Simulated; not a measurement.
# BH4+ (singlet): inputs that go wrong at distance B1–H3 = 1.346 Å

2 inputs are run for BH4+ (singlet) as typed; the log has to tell whether the result can be used and what must change.

Program: an electronic-structure code, Gaussian basis. Level of theory: the settings change from run to run. These are calculated values, not measurements.

21 further runs of the same task are left out: 1 for a mislabelled method, 15 that didn't finish, 5 set aside as unsound or not needed.

## 1. What is computed

The geometry derives from a PBE0/def2-TZVP stationary point (not a proven minimum). One bond is set to the value named and the two fragments are kept rigid.

5 atoms, charge 1, spin multiplicity 1.

Atoms are counted from 1 here; the program's logs count them from 0.

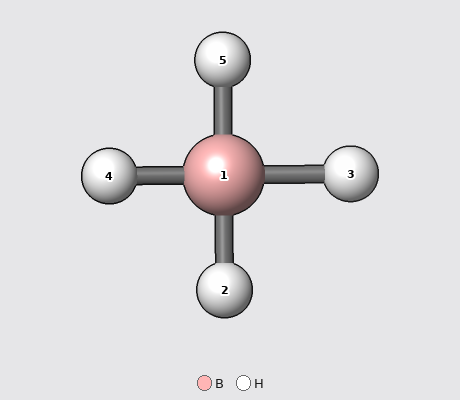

The structure; boron pink, hydrogen white; atoms are numbered from 1 in the order of the file.

As a file:

```
B     0.0002    0.0065   -0.0066
H    -0.0154    0.8679    0.8433
H    -0.0236   -0.9389    0.9513
H     0.0215    0.8564   -0.8677
H     0.0157   -0.8549   -0.8564
```

## 2. Input 1

in.yaml reads:

```yaml
crystal:
  periodic: [false, false, false]
  atoms:
    - {symbol: B, position_ang: [0.000163, 0.006478, -0.006564]}
    - {symbol: H, position_ang: [-0.015420, 0.867905, 0.843268]}
    - {symbol: H, position_ang: [-0.023554, -0.938888, 0.951265]}
    - {symbol: H, position_ang: [0.021486, 0.856445, -0.867735]}
    - {symbol: H, position_ang: [0.015746, -0.854948, -0.856396]}
basis:
  gaussian: {orbitals: cc-pVDZ}
total_charge: 1
correlation: {active_space: {ras: {orbitals: [3, 0, 30], electrons: 26, max_holes: 2, max_particles: 2}, fixed_orbitals: true}}
```

On the command line:

```sh
$ dft run in.yaml --threads 1 --pin off --events-out ev --progress --plain --max-ram 2393MiB
```

Log:

```text
Functional definition: HF
  name "HF"
  cite "Fock, Z. Phys. 61, 126 (1930) doi:10.1007/BF01340294"
  parent pbe
  exchange = exact_x
  correlation = 0
304 factors; integrals over basis functions are off by at most 1.1e-3 eV
mean field evaluation 1: about -722.0134 eV, gradient 1.0e1 eV
mean field evaluation 2: about -722.0131 eV, gradient 1.0e1 eV
mean field evaluation 4: about -722.3938 eV, gradient 3.4e-1 eV
mean field evaluation 8: about -722.3944 eV, gradient 1.6e-6 eV
mean field -722.39435307 eV, -26.5475028189 hartree, gradient 1.6e-6 eV, S^2 0.000000; 0 other end points of the search recorded, 0 dependent functions left out
reference -722.39435307 eV, -26.5475028189 hartree; 4, 4 occupied and 30, 30 virtual orbitals, 304 factors
Error: 26 electrons in 33 orbitals form no window around the highest filled level of the reference
```

It took 0.12 s on 1 thread of Intel Xeon Platinum 8375C at 2.90GHz, shared host.

What is wrong: The run stopped with an error. The electron count of the restricted space is wrong. Fix: count the correlated electrons again.

## 3. Input 2

in.yaml reads:

```yaml
crystal:
  periodic: [false, false, false]
  atoms:
    - {symbol: B, position_ang: [0.000163, 0.006478, -0.006564]}
    - {symbol: H, position_ang: [-0.015420, 0.867905, 0.843268]}
    - {symbol: H, position_ang: [-0.023554, -0.938888, 0.951265]}
    - {symbol: H, position_ang: [0.021486, 0.856445, -0.867735]}
    - {symbol: H, position_ang: [0.015746, -0.854948, -0.856396]}
basis:
  gaussian: {orbitals: def2-TZVPP}
total_charge: 1
magnetization: {spin_polarized: false}
correlation: {method: ccsdtq, electrons: all, diis_vectors: 12}
scf: {lower_state_search: light}
```

Launched as before.

Log:

```text
Functional definition: HF
  name "HF"
  cite "Fock, Z. Phys. 61, 126 (1930) doi:10.1007/BF01340294"
  parent pbe
  exchange = exact_x
  correlation = 0
1120 factors; integrals over basis functions are off by at most 2.5e-7 eV
mean field evaluation 1: about -722.1469 eV, gradient 1.2e1 eV
mean field evaluation 2: about -722.1466 eV, gradient 1.2e1 eV
mean field evaluation 4: about -722.6471 eV, gradient 5.3e-1 eV
mean field evaluation 8: about -722.6483 eV, gradient 2.0e-5 eV
mean field evaluation 16: about -722.6483 eV, gradient 1.9e-6 eV
mean field -722.64829912 eV, -26.5568351641 hartree, gradient 1.9e-6 eV, S^2 0.000000; 0 other end points of the search recorded, 0 dependent functions left out
reference -722.64829912 eV, -26.5568351641 hartree; 4, 4 occupied and 83, 83 virtual orbitals, 1120 factors
Error: with its amplitudes the run needs 13.52 GiB of memory by its plan, which may be too low or too high, and 2.33 GiB are given
refused for memory
```

It took 0.99 s on 1 thread of Intel Xeon Platinum 8375C at 2.90GHz, shared host.

**Diagnosis.** The run was refused for memory. The method is too large for the memory allowed. Cure: freeze cores, shrink the basis or take a lower level.

## 4. Summary

```csv
input,level,ended,cause,time
1,CISD/cc-pVDZ,stopped by an error,the electron count of the restricted space is wrong,0.12 s
2,CCSDTQ on RHF/def2-TZVPP,out of memory,the method is too large for the memory allowed,0.99 s
```

1 stopped by an error, 1 out of memory.
